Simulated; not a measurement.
# Formation energies of native defects in MgH₂

Native defects in MgH₂ (P4₂/mnm): a pair of a Mg vacancy and an H vacancy (V_Mg–V_H); an H interstitial (H_i), placed in a void with 5 neighbours; an H vacancy (V_H); a Mg interstitial (Mg_i), placed in a void with 5 neighbours. All were run with PBEsol. Each line is the lowest formation energy of one defect, its slope the charge, its dots the transition levels.

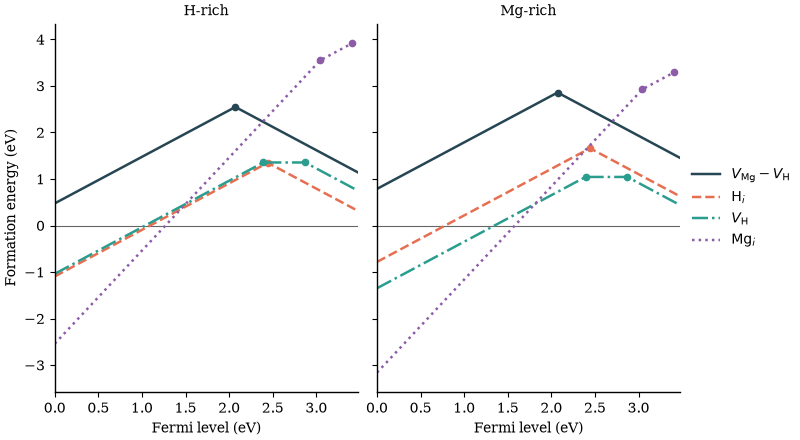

Under H-rich conditions the cheapest of these four at the valence edge is Mg_i (+2, −2.54 eV) and at the conduction edge H_i (−1, 0.32 eV). Under Mg-rich conditions the cheapest of these four at the valence edge is Mg_i (+2, −3.16 eV) and at the conduction edge V_H (−1, 0.44 eV). Antisites weren't run.

| defect | charge states | transition levels above the valence edge (eV) |
| --- | --- | --- |
| V_Mg–V_H | +1 to −2 | +1/−1 at 2.07 |
| H_i | +1 to −1 | +1/−1 at 2.44 |
| V_H | +1 to −1 | +1/0 at 2.39 and 0/−1 at 2.87 |
| Mg_i | +2 to 0 | +2/+1 at 3.04 and +1/0 at 3.41 |

Charged states carry finite-size corrections of up to 1.35 eV. Levels within about 0.2 eV of a band edge can't be told from shallow ones in a cell of 72 atoms. Where a line runs below zero the crystal would take up the defect until the Fermi level has moved. PBEsol gives a gap of 3.47 eV, probably less than the measured one, and it can misplace deep levels by an eV or more. Compounds other than the host aren't considered in these limits.

Unless a measurement is named, the values are calculated.

Wall times in the study that this comes from, which may hold more runs than are used here, on shared hosts:

| run | level | formula | atoms | charge | k-mesh | cutoff | hardware | runs | wall time |
| --- | --- | --- | --- | --- | --- | --- | --- | --- | --- |
| relaxation of atoms | PBEsol, spin-polarised | Mg23H47; Mg24H47; Mg25H48 | 70 to 73 | -2 to +1 | 1×1×1 | 420 eV | 4 threads of Arm Neoverse V1 | 8 | 43 s to 6 min each |
| relaxation of atoms | PBEsol | various | 18 to 73 | -1 to +2 | 1×1×1 to 2×2×1 | 420 eV | 4 threads of Arm Neoverse V1 | 9 | 1 s to 4 min each |
| SCF and bands | PBEsol | MgH2 | 6 | 0 | 6×6×9 | 420 eV | 4 threads of Arm Neoverse V1 | 6 | 2.6 to 3.1 s each |
| SCF and fields at the nuclei, from a saved state | PBEsol, spin-polarised | Mg23H47; Mg24H47; Mg25H48 | 70 to 73 | -2 to +1 | 2×2×2 | 420 eV | 4 threads of Arm Neoverse V1 | 8 | 89 s to 2 min each |
| SCF, from a saved state | PBEsol, spin-polarised | Mg23H47; Mg24H47 | 70 to 71 | 0 | 2×2×2 | 420 eV | 4 threads of Arm Neoverse V1 | 7 | 77 to 95 s each |
| SCF, from a saved state | PBEsol | Mg23H47; Mg24H47; Mg25H48 | 70 to 73 | -1 to +2 | 2×2×2 | 420 eV | 4 threads of Arm Neoverse V1 | 9 | 34 to 54 s each |
| SCF | PBEsol | MgH2 | 18 | 0 | 4×4×2 | 420 eV | 4 threads of Arm Neoverse V1 | 3 | 0.69 to 0.81 s each |
| place-levels (post-processing) | PBEsol | Mg23H47; Mg24H47; Mg25H48 | 70 to 73 | 0 | – | – | 4 threads of Arm Neoverse V1 | 3 | 0.37 to 0.69 s each |
| relaxation of atoms | PBEsol | Mg24H49; MgH2 | 18 to 73 | -1 to +1 | 1×1×1 to 2×2×1 | 420 eV | 4 threads of Arm Neoverse V2 | 3 | 1 to 51 s each |
| relaxation of atoms | PBEsol, spin-polarised | Mg24H49 | 73 | 0 | 1×1×1 | 420 eV | 4 threads of Arm Neoverse V2 | 1 | 72 s |
| SCF and bands | PBEsol | MgH2 | 6 | 0 | 6×6×9 | 420 eV | 4 threads of Arm Neoverse V2 | 2 | 2.6 s each |
| SCF, from a saved state | PBEsol | Mg24H49 | 73 | -1 to +1 | 2×2×2 | 420 eV | 4 threads of Arm Neoverse V2 | 2 | 38 to 41 s each |
| SCF, from a saved state | PBEsol, spin-polarised | Mg24H49 | 73 | 0 | 2×2×2 | 420 eV | 4 threads of Arm Neoverse V2 | 2 | 66 to 71 s each |
| SCF and fields at the nuclei, from a saved state | PBEsol, spin-polarised | Mg24H49 | 73 | 0 | 2×2×2 | 420 eV | 4 threads of Arm Neoverse V2 | 1 | 95 s |
| SCF | PBEsol | MgH2 | 18 | 0 | 4×4×2 | 420 eV | 4 threads of Arm Neoverse V2 | 1 | 0.75 s |
| place-levels (post-processing) | PBEsol | Mg24H49 | 73 | 0 | – | – | 4 threads of Arm Neoverse V2 | 1 | 0.31 s |

Each time is that of one step. Some steps read the files of earlier runs, which need not all be listed here.
